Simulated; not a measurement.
# Ge2NH (singlet): SPW92, PBE, r2SCAN, PBE0, B3LYP, r2SCANh, wB97M-V over vertical spin and charge gaps and displaced geometries, cc-pVDZ

How well do these functionals follow the top wave-function level for Ge2NH (singlet) over vertical spin and charge gaps and displaced geometries?

Computed with an electronic-structure code, Gaussian basis. Level: cc-pVDZ, all electrons in the functionals.

To be run: SPW92, PBE, r2SCAN, PBE0, B3LYP, r2SCANh, wB97M-V, at charge 0, singlet; charge 0, triplet; charge 1, doublet; displaced geometry v1; displaced geometry v2 (not every functional at every point).

34 further runs of the same task are left out: 25 that didn't finish, 9 set aside as unsound or not needed.

**1. What is computed**

The geometry is a PBE0/def2-TZVP stationary point (not a proven minimum). No spin-orbit coupling is included. The filled d shell of Ge may be among the frozen orbitals whatever the setting's name suggests; the logs give the count.

4 atoms, charge 0, spin multiplicity 1.

Atoms are counted from 1 here; the program's logs count them from 0.

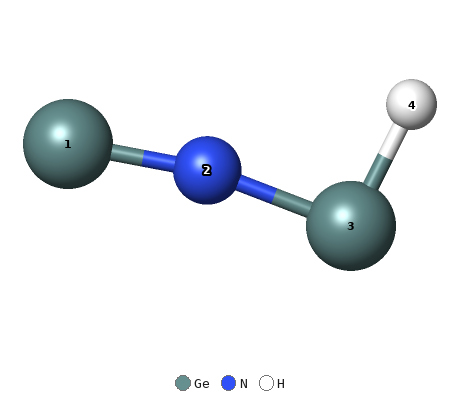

The geometry (germanium teal, nitrogen blue, hydrogen white); atoms are numbered from 1 in the order of the file.

No dispersion term is added; wB97M-V holds VV10 nonlocal correlation. B3LYP takes the VWN-RPA correlation.

The geometry shown and the zero of energy belong to the point charge 0, singlet. The yardstick, RCCSD(T), and other wave-function levels (R restricted, U unrestricted, valence and pair active spaces) come from earlier runs.

**2. SPW92, charge 0, singlet**

File in.yaml:

```yaml
crystal:
  periodic: [false, false, false]
  atoms:
    - {symbol: Ge, position_ang: [0.000037, -0.400092, 2.236409]}
    - {symbol: N, position_ang: [-0.000257, -0.268272, 0.566288]}
    - {symbol: Ge, position_ang: [0.000028, -0.454839, -1.244511]}
    - {symbol: H, position_ang: [0.000192, 1.123203, -1.558186]}
basis:
  gaussian: {orbitals: cc-pVDZ}
magnetization: {spin_polarized: true, initial_magnetization: 0}
hamiltonian: {xc: {name: SPW92}}
```

On the command line:

```sh
$ dft run in.yaml --threads 1 --pin off --events-out ev --progress --plain --max-ram 2393MiB
```

The log of the run (excerpt; [...] marks lines left out):

```text
Functional definition: SPW92
  name "SPW92"
  cite "Dirac, Proc. Camb. Phil. Soc. 26, 376 (1930) doi:10.1017/S0305004100016108"
  cite "Slater, Phys. Rev. 81, 385 (1951) doi:10.1103/PhysRev.81.385"
  cite "Perdew & Wang, Phys. Rev. B 45, 13244 (1992) doi:10.1103/PhysRevB.45.13244"
[...]
837 factors; integrals over basis functions are off by at most 9.6e-4 eV
[...]
mean field -114356.23099804 eV, -4202.5139757405 hartree, gradient 1.6e-5 eV, S^2 0.000000; 1 other end points of the search recorded, 0 dependent functions left out
reference -114356.23102628 eV, -4202.5139767784 hartree; 36, 36 occupied and 37, 37 virtual orbitals, 837 factors
Total energy: -114356.23102628 eV, -4202.5139767784 hartree
```

It took 6 s on 1 thread of Intel Xeon at 2.50GHz, shared host.

From the report: ⟨S²⟩ of the determinant 0.000 (pure singlet: 0.00).

**3. SPW92, charge 1, doublet**

Changes to in.yaml since step 2:

```diff
@@ -9,3 +9,4 @@
   gaussian: {orbitals: cc-pVDZ}
-magnetization: {spin_polarized: true, initial_magnetization: 0}
+total_charge: 1
+magnetization: {spin_polarized: true, initial_magnetization: 1}
 hamiltonian: {xc: {name: SPW92}}
```

Same command.

The log of the run (excerpt; [...] marks lines left out):

```text
Functional definition: SPW92
  name "SPW92"
  cite "Dirac, Proc. Camb. Phil. Soc. 26, 376 (1930) doi:10.1017/S0305004100016108"
  cite "Slater, Phys. Rev. 81, 385 (1951) doi:10.1103/PhysRev.81.385"
  cite "Perdew & Wang, Phys. Rev. B 45, 13244 (1992) doi:10.1103/PhysRevB.45.13244"
[...]
837 factors; integrals over basis functions are off by at most 9.6e-4 eV
[...]
mean field -114348.08539110 eV, -4202.2146302069 hartree, gradient 2.8e-5 eV, S^2 0.752061; 2 other end points of the search recorded, 0 dependent functions left out
reference -114348.08542173 eV, -4202.2146313323 hartree; 36, 35 occupied and 37, 38 virtual orbitals, 837 factors
Total energy: -114348.08542173 eV, -4202.2146313323 hartree
```

Run time: 5.5 s. Hardware: 1 thread of Intel Xeon at 2.50GHz, shared host.

From the report: ⟨S²⟩ of the determinant 0.752 (pure doublet: 0.75).

From charge 0, singlet: +8145.6 meV.

**4. PBE, charge 0, singlet**

Changes to in.yaml since step 3:

```diff
@@ -9,4 +9,4 @@
   gaussian: {orbitals: cc-pVDZ}
-total_charge: 1
-magnetization: {spin_polarized: true, initial_magnetization: 1}
-hamiltonian: {xc: {name: SPW92}}
+magnetization: {spin_polarized: true, initial_magnetization: 0}
+hamiltonian: {xc: {name: PBE}}
+output: {orbitals: {seedname: orbitals}}
```

The command is unchanged.

The log of the run (excerpt; [...] marks lines left out):

```text
Functional definition: PBE
  name "PBE"
  cite "Perdew, Burke & Ernzerhof, Phys. Rev. Lett. 77, 3865 (1996) doi:10.1103/PhysRevLett.77.3865"
  parent pbe
[...]
837 factors; integrals over basis functions are off by at most 9.6e-4 eV
[...]
mean field -114521.47377513 eV, -4208.5865357929 hartree, gradient 1.8e-5 eV, S^2 0.000000; 2 other end points of the search recorded, 0 dependent functions left out
reference -114521.47380506 eV, -4208.5865368929 hartree; 36, 36 occupied and 37, 37 virtual orbitals, 837 factors
Total energy: -114521.47380506 eV, -4208.5865368929 hartree
```

It took 9 s on 1 thread of Intel Xeon at 2.50GHz, shared host.

From the report: ⟨S²⟩ of the determinant 0.000 (pure singlet: 0.00).

**5. PBE, charge 0, triplet**

Changes to in.yaml since step 4:

```diff
@@ -9,3 +9,3 @@
   gaussian: {orbitals: cc-pVDZ}
-magnetization: {spin_polarized: true, initial_magnetization: 0}
+magnetization: {spin_polarized: true, initial_magnetization: 2}
 hamiltonian: {xc: {name: PBE}}
```

Same command.

The log of the run (excerpt; [...] marks lines left out):

```text
Functional definition: PBE
  name "PBE"
  cite "Perdew, Burke & Ernzerhof, Phys. Rev. Lett. 77, 3865 (1996) doi:10.1103/PhysRevLett.77.3865"
  parent pbe
[...]
837 factors; integrals over basis functions are off by at most 9.6e-4 eV
[...]
mean field -114519.97804507 eV, -4208.5315687272 hartree, gradient 9.0e-5 eV, S^2 2.008896; 4 other end points of the search recorded, 0 dependent functions left out
reference -114519.97807631 eV, -4208.5315698754 hartree; 37, 35 occupied and 36, 38 virtual orbitals, 837 factors
Total energy: -114519.97807631 eV, -4208.5315698754 hartree
```

Run time: 11 s. Hardware: 1 thread of Intel Xeon at 2.50GHz, shared host.

From the report: ⟨S²⟩ of the determinant 2.009 (pure triplet: 2.00).

From charge 0, singlet: +1495.7 meV.

**6. PBE, charge 1, doublet**

Changes to in.yaml since step 5:

```diff
@@ -9,3 +9,4 @@
   gaussian: {orbitals: cc-pVDZ}
-magnetization: {spin_polarized: true, initial_magnetization: 2}
+total_charge: 1
+magnetization: {spin_polarized: true, initial_magnetization: 1}
 hamiltonian: {xc: {name: PBE}}
```

Same command.

The log of the run (excerpt; [...] marks lines left out):

```text
Functional definition: PBE
  name "PBE"
  cite "Perdew, Burke & Ernzerhof, Phys. Rev. Lett. 77, 3865 (1996) doi:10.1103/PhysRevLett.77.3865"
  parent pbe
[...]
837 factors; integrals over basis functions are off by at most 9.6e-4 eV
[...]
mean field -114513.52786316 eV, -4208.2945289140 hartree, gradient 3.5e-5 eV, S^2 0.753701; 1 other end points of the search recorded, 0 dependent functions left out
reference -114513.52789589 eV, -4208.2945301170 hartree; 36, 35 occupied and 37, 38 virtual orbitals, 837 factors
Total energy: -114513.52789589 eV, -4208.2945301170 hartree
```

Wall time 7 s (1 thread of Intel Xeon at 2.50GHz, shared host).

From the report: ⟨S²⟩ of the determinant 0.754 (pure doublet: 0.75).

From charge 0, singlet: +7945.9 meV.

**7. PBE, displaced geometry v1**

File in.yaml:

```yaml
crystal:
  periodic: [false, false, false]
  atoms:
    - {symbol: Ge, position_ang: [0.002374, -0.401937, 2.258630]}
    - {symbol: N, position_ang: [0.001247, -0.286259, 0.577356]}
    - {symbol: Ge, position_ang: [0.049496, -0.413516, -1.276056]}
    - {symbol: H, position_ang: [-0.053117, 1.101712, -1.559929]}
basis:
  gaussian: {orbitals: cc-pVDZ}
magnetization: {spin_polarized: true, initial_magnetization: 0}
hamiltonian: {xc: {name: PBE}}
output: {orbitals: {seedname: orbitals}}
```

Same command.

The log of the run (excerpt; [...] marks lines left out):

```text
Functional definition: PBE
  name "PBE"
  cite "Perdew, Burke & Ernzerhof, Phys. Rev. Lett. 77, 3865 (1996) doi:10.1103/PhysRevLett.77.3865"
  parent pbe
[...]
836 factors; integrals over basis functions are off by at most 1.1e-3 eV
[...]
mean field -114521.44705535 eV, -4208.5855538593 hartree, gradient 4.3e-5 eV, S^2 0.000000; 2 other end points of the search recorded, 0 dependent functions left out
reference -114521.44708525 eV, -4208.5855549579 hartree; 36, 36 occupied and 37, 37 virtual orbitals, 836 factors
Total energy: -114521.44708525 eV, -4208.5855549579 hartree
```

Run time: 9 s. Hardware: 1 thread of Intel Xeon at 2.50GHz, shared host.

From the report: ⟨S²⟩ of the determinant 0.000 (pure singlet: 0.00).

From charge 0, singlet: +26.7 meV.

**8. PBE, displaced geometry v2**

File in.yaml:

```yaml
crystal:
  periodic: [false, false, false]
  atoms:
    - {symbol: Ge, position_ang: [0.064605, -0.376343, 2.227250]}
    - {symbol: N, position_ang: [-0.100563, -0.236149, 0.568723]}
    - {symbol: Ge, position_ang: [-0.023657, -0.455140, -1.250256]}
    - {symbol: H, position_ang: [0.059615, 1.067632, -1.545717]}
basis:
  gaussian: {orbitals: cc-pVDZ}
magnetization: {spin_polarized: true, initial_magnetization: 0}
hamiltonian: {xc: {name: PBE}}
output: {orbitals: {seedname: orbitals}}
```

Same command.

The log of the run (excerpt; [...] marks lines left out):

```text
Functional definition: PBE
  name "PBE"
  cite "Perdew, Burke & Ernzerhof, Phys. Rev. Lett. 77, 3865 (1996) doi:10.1103/PhysRevLett.77.3865"
  parent pbe
[...]
836 factors; integrals over basis functions are off by at most 1.1e-3 eV
[...]
mean field -114521.43580998 eV, -4208.5851405995 hartree, gradient 4.5e-5 eV, S^2 0.000000; 2 other end points of the search recorded, 0 dependent functions left out
reference -114521.43583980 eV, -4208.5851416953 hartree; 36, 36 occupied and 37, 37 virtual orbitals, 836 factors
Total energy: -114521.43583980 eV, -4208.5851416953 hartree
```

Wall time 14 s (1 thread of Intel Xeon at 2.50GHz, shared host).

From the report: ⟨S²⟩ of the determinant 0.000 (pure singlet: 0.00).

From charge 0, singlet: +38.0 meV.

**9. r2SCAN, charge 0, singlet**

File in.yaml:

```yaml
crystal:
  periodic: [false, false, false]
  atoms:
    - {symbol: Ge, position_ang: [0.000037, -0.400092, 2.236409]}
    - {symbol: N, position_ang: [-0.000257, -0.268272, 0.566288]}
    - {symbol: Ge, position_ang: [0.000028, -0.454839, -1.244511]}
    - {symbol: H, position_ang: [0.000192, 1.123203, -1.558186]}
basis:
  gaussian: {orbitals: cc-pVDZ}
magnetization: {spin_polarized: true, initial_magnetization: 0}
hamiltonian: {xc: {name: r2SCAN}}
output: {forces: true}
```

Same command.

The log of the run (excerpt; [...] marks lines left out):

```text
Functional definition: r2SCAN
  name "r2SCAN"
  cite "Furness, Kaplan, Ning, Perdew & Sun, J. Phys. Chem. Lett. 11, 8208 (2020) doi:10.1021/acs.jpclett.0c02405"
  cite "Furness, Kaplan, Ning, Perdew & Sun, J. Phys. Chem. Lett. 11, 9248 (2020) doi:10.1021/acs.jpclett.0c03077"
  parent r2scan
[...]
837 factors; integrals over basis functions are off by at most 9.6e-4 eV
[...]
Total energy: -114538.60806847 eV, -4209.2162094594 hartree
Atom 0 at     0.000037    -0.400092     2.236409 Å, force     0.000024    -0.050761     0.632118 eV/Å
Atom 1 at    -0.000257    -0.268272     0.566288 Å, force     0.000010     0.089352    -0.346953 eV/Å
Atom 2 at     0.000028    -0.454839    -1.244511 Å, force    -0.000017    -0.060382    -0.290483 eV/Å
Atom 3 at     0.000192     1.123203    -1.558186 Å, force    -0.000016     0.021791     0.005317 eV/Å
Dipole moment:     0.000069    -0.049417     0.274599 e Å
```

Wall time 21 s (1 thread of Intel Xeon at 2.50GHz, shared host).

From the report: ⟨S²⟩ of the determinant 0.000 (pure singlet: 0.00).

**10. r2SCAN, charge 0, triplet**

Changes to in.yaml since step 9:

```diff
@@ -9,4 +9,3 @@
   gaussian: {orbitals: cc-pVDZ}
-magnetization: {spin_polarized: true, initial_magnetization: 0}
+magnetization: {spin_polarized: true, initial_magnetization: 2}
 hamiltonian: {xc: {name: r2SCAN}}
-output: {forces: true}
```

Same command.

The log of the run (excerpt; [...] marks lines left out):

```text
Functional definition: r2SCAN
  name "r2SCAN"
  cite "Furness, Kaplan, Ning, Perdew & Sun, J. Phys. Chem. Lett. 11, 8208 (2020) doi:10.1021/acs.jpclett.0c02405"
  cite "Furness, Kaplan, Ning, Perdew & Sun, J. Phys. Chem. Lett. 11, 9248 (2020) doi:10.1021/acs.jpclett.0c03077"
  parent r2scan
[...]
837 factors; integrals over basis functions are off by at most 9.6e-4 eV
[...]
mean field -114537.22828576 eV, -4209.1655033798 hartree, gradient 3.3e-5 eV, S^2 2.026233; 1 other end points of the search recorded, 0 dependent functions left out
reference -114537.22829681 eV, -4209.1655037859 hartree; 37, 35 occupied and 36, 38 virtual orbitals, 837 factors
Total energy: -114537.22829681 eV, -4209.1655037859 hartree
```

It took 18 s on 1 thread of Intel Xeon at 2.50GHz, shared host.

From the report: ⟨S²⟩ of the determinant 2.026 (pure triplet: 2.00).

From charge 0, singlet: +1379.8 meV.

**11. r2SCAN, charge 1, doublet**

Changes to in.yaml since step 10:

```diff
@@ -9,3 +9,5 @@
   gaussian: {orbitals: cc-pVDZ}
-magnetization: {spin_polarized: true, initial_magnetization: 2}
+total_charge: 1
+magnetization: {spin_polarized: true, initial_magnetization: 1}
 hamiltonian: {xc: {name: r2SCAN}}
+output: {forces: true}
```

The command is unchanged.

The log of the run:

```text
Functional definition: r2SCAN
  name "r2SCAN"
  cite "Furness, Kaplan, Ning, Perdew & Sun, J. Phys. Chem. Lett. 11, 8208 (2020) doi:10.1021/acs.jpclett.0c02405"
  cite "Furness, Kaplan, Ning, Perdew & Sun, J. Phys. Chem. Lett. 11, 9248 (2020) doi:10.1021/acs.jpclett.0c03077"
  parent r2scan
  parameter k0 = 0.174
  parameter k1 = 0.065
  parameter a1 = 4.9479
  exchange = r2scan_x(k0 = k0, k1 = k1, a1 = a1)
  correlation = r2scan_c
837 factors; integrals over basis functions are off by at most 9.6e-4 eV
mean field evaluation 1: about -114502.5604 eV, gradient 7.7e1 eV
mean field evaluation 2: about -114359.1607 eV, gradient 1.2e2 eV
mean field evaluation 4: about -114529.6365 eV, gradient 1.0e1 eV
mean field evaluation 8: about -114530.5785 eV, gradient 2.2e-1 eV
mean field evaluation 16: about -114530.5812 eV, gradient 1.5e-3 eV
mean field -114530.58123270 eV, -4208.9212286855 hartree, gradient 2.2e-5 eV, S^2 0.759673; 1 other end points of the search recorded, 0 dependent functions left out
the calculation of the forces begins
reference -114530.58124436 eV, -4208.9212291141 hartree; 36, 35 occupied and 37, 38 virtual orbitals, 837 factors
Total energy: -114530.58124436 eV, -4208.9212291141 hartree
Atom 0 at     0.000037    -0.400092     2.236409 Å, force     0.000312    -0.150767     2.378758 eV/Å
Atom 1 at    -0.000257    -0.268272     0.566288 Å, force    -0.000029    -0.402681    -3.726832 eV/Å
Atom 2 at     0.000028    -0.454839    -1.244511 Å, force    -0.000327     0.744529     1.746650 eV/Å
Atom 3 at     0.000192     1.123203    -1.558186 Å, force     0.000045    -0.191081    -0.398576 eV/Å
Dipole moment:     0.000114    -0.008115    -0.229154 e Å
```

It took 17 s on 1 thread of Intel Xeon at 2.50GHz, shared host.

From the report: ⟨S²⟩ of the determinant 0.760 (pure doublet: 0.75).

From charge 0, singlet: +8026.8 meV.

**12. r2SCAN, displaced geometry v1**

File in.yaml:

```yaml
crystal:
  periodic: [false, false, false]
  atoms:
    - {symbol: Ge, position_ang: [0.002374, -0.401937, 2.258630]}
    - {symbol: N, position_ang: [0.001247, -0.286259, 0.577356]}
    - {symbol: Ge, position_ang: [0.049496, -0.413516, -1.276056]}
    - {symbol: H, position_ang: [-0.053117, 1.101712, -1.559929]}
basis:
  gaussian: {orbitals: cc-pVDZ}
magnetization: {spin_polarized: true, initial_magnetization: 0}
hamiltonian: {xc: {name: r2SCAN}}
output: {forces: true}
```

Same command.

The log of the run (excerpt; [...] marks lines left out):

```text
Functional definition: r2SCAN
  name "r2SCAN"
  cite "Furness, Kaplan, Ning, Perdew & Sun, J. Phys. Chem. Lett. 11, 8208 (2020) doi:10.1021/acs.jpclett.0c02405"
  cite "Furness, Kaplan, Ning, Perdew & Sun, J. Phys. Chem. Lett. 11, 9248 (2020) doi:10.1021/acs.jpclett.0c03077"
  parent r2scan
[...]
836 factors; integrals over basis functions are off by at most 1.1e-3 eV
[...]
Total energy: -114538.57537076 eV, -4209.2150078407 hartree
Atom 0 at     0.002374    -0.401937     2.258630 Å, force    -0.001141    -0.041704     0.134768 eV/Å
Atom 1 at     0.001247    -0.286259     0.577356 Å, force     0.007889     0.135259    -0.627466 eV/Å
Atom 2 at     0.049496    -0.413516    -1.276056 Å, force     0.060008    -1.025199     0.547410 eV/Å
Atom 3 at    -0.053117     1.101712    -1.559929 Å, force    -0.066756     0.931645    -0.054711 eV/Å
Dipole moment:     0.000580     0.002214     0.237129 e Å
```

Wall time 20 s (1 thread of Intel Xeon at 2.50GHz, shared host).

From the report: ⟨S²⟩ of the determinant 0.000 (pure singlet: 0.00).

From charge 0, singlet: +32.7 meV.

[end of part 1 of 3]
